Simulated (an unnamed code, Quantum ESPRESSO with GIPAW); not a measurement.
# 39K NMR parameters across crystals

All values are calculated: GIPAW with PBE, plane-wave PAW files from pslibrary 1.0.0 recipes, without spin-orbit coupling and without the macroscopic shape term, which differs by a few ppm between crystals (Quantum ESPRESSO with GIPAW, a patched development version); field gradients by the unnamed code, PAW set soft_2.

Some cells are computed entries of the Materials Project and may be hypothetical forms.

One K site from each crystal (a cation's neighbours lie within 1.2 to 1.3 times its shortest bond, with room for larger anions, an anion's are the cations that count it, and covalent partners count by their radii):

| crystal | space group | surroundings | neighbours | mean bond (Å) | σ_iso (ppm) | span (ppm) | \|C_Q\| (MHz) |
| --- | --- | --- | --- | --- | --- | --- | --- |
| KCaF3 | Pm-3m | KF12 | 12 | 3.169 | 1250.3 | 0.0 | 0.00 |
| K3GaF6 | Fm-3m | KF12 | 12 | 3.083 | 1247.6 | 0.0 | 0.00 |
| KAsF6 | R-3m | KF12 | 12 | 2.887 | 1243.6 | 6.4 | 0.91 |
| K2CO3 | P6_3/mmc | KO12 | 12 | 3.270 | 1208.6 | 31.6 | 6.32 |
| KF | Pm-3m | KF8 | 8 | 2.822 | 1187.4 | 0.0 | 0.00 |
| KMgH3 | Pm-3m | KH12 | 12 | 2.846 | 1184.6 | 0.0 | 0.00 |
| KF | Fm-3m | KF6 | 6 | 2.672 | 1175.1 | 0.0 | 0.00 |
| K2SO3 | P-3m1 | KO6 | 6 | 2.648 | 1173.8 | 12.3 | 0.45 |
| KCl | Fm-3m | KCl6 | 6 | 3.146 | 1153.4 | 0.0 | 0.00 |
| KBr | Fm-3m | KBr6 | 6 | 3.300 | 1147.3 | 0.0 | 0.00 |
| K4Br2O | I4/mmm | KO2Br4 | 6 | 3.210 | 1082.7 | 205.8 | 12.75 |

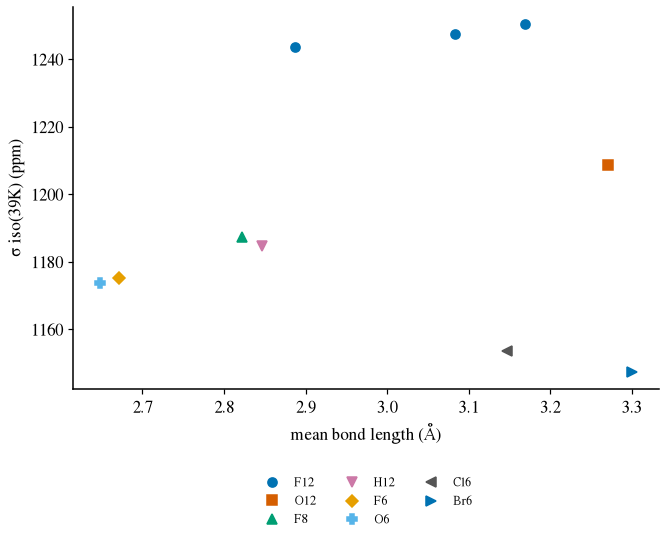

σ_iso against mean bond length, by kind of first shell.

Ranges by kind of site: F12: 1243.6 to 1250.3 ppm (3 sites).

Q: What do these two sites give?

| crystal | space group | surroundings | neighbours | mean bond (Å) |
| --- | --- | --- | --- | --- |
| KAsF6 | R-3 | KF12 | 12 | 2.914 |
| KZnF3 | Pm-3m | KF12 | 12 | 2.864 |

Calculated:

| crystal | space group | surroundings | neighbours | mean bond (Å) | σ_iso (ppm) | span (ppm) | \|C_Q\| (MHz) |
| --- | --- | --- | --- | --- | --- | --- | --- |
| KAsF6 | R-3 | KF12 | 12 | 2.914 | 1247.3 | 6.4 | 0.74 |
| KZnF3 | Pm-3m | KF12 | 12 | 2.864 | 1197.1 | 0.0 | 0.00 |

KAsF6 (R-3) lies inside the range of the 3 listed sites of the same kind. KZnF3 (Pm-3m) lies 46 ppm outside the range of the 3 listed sites of the same kind.

Wall times in the study that this comes from, which may hold more runs than are used here, on shared hosts:

| program | run | level | formula | atoms | k-mesh | cutoff | hardware | runs | wall time |
| --- | --- | --- | --- | --- | --- | --- | --- | --- | --- |
| unnamed code | SCF and fields at the nuclei | PBE | K2SO3; K3GaF6; KAsF6 | 8 to 12 | 4×4×3 to 4×4×4 | 420 eV | 4 threads of Arm Neoverse V1 | 3 | 1.6 to 2.9 s each |
| unnamed code | SCF and fields at the nuclei | PBE | K4Br2O | 7 | 5×5×5 | 420 eV | 4 threads of Arm Neoverse V2 | 1 | 2.6 s |
| unnamed code | SCF and fields at the nuclei | PBE | KZnF3; KMgH3; KCaF3 | 5 | 4×4×4 to 6×6×6 | 420 eV | 2 threads of Arm Neoverse V1 | 3 | 0.99 to 1.8 s each |
| unnamed code | SCF and fields at the nuclei | PBE | KF; KCl | 2 | 5×5×5 to 6×6×6 | 420 eV | 1 thread of Intel Xeon at 2.80GHz (Skylake/Cascade Lake) | 3 | 6.4 to 9.5 s each |
| unnamed code | SCF and fields at the nuclei | PBE | KAsF6 | 8 | 4×4×4 | 420 eV | 4 threads of Intel Xeon Platinum 8175M at 2.50GHz (Skylake/Cascade Lake) | 1 | 5.3 s |
| unnamed code | SCF and fields at the nuclei | PBE | K2CO3 | 12 | 4×4×3 | 420 eV | 4 threads of Arm Neoverse N1 | 1 | 2 s |
| unnamed code | SCF and fields at the nuclei | PBE | KBr | 2 | 6×6×6 | 420 eV | 2 threads of Arm Neoverse N1 | 1 | 2.4 s |

Each time is that of one step. Some steps read the files of earlier runs, which need not all be listed here.

[Hosts, paths, dates, database ids (printed as entryN), source tags and the programs' standing remarks are cut or masked in the printed files.]

[This study's Quantum ESPRESSO runs used a patched development version (8.0dev).]
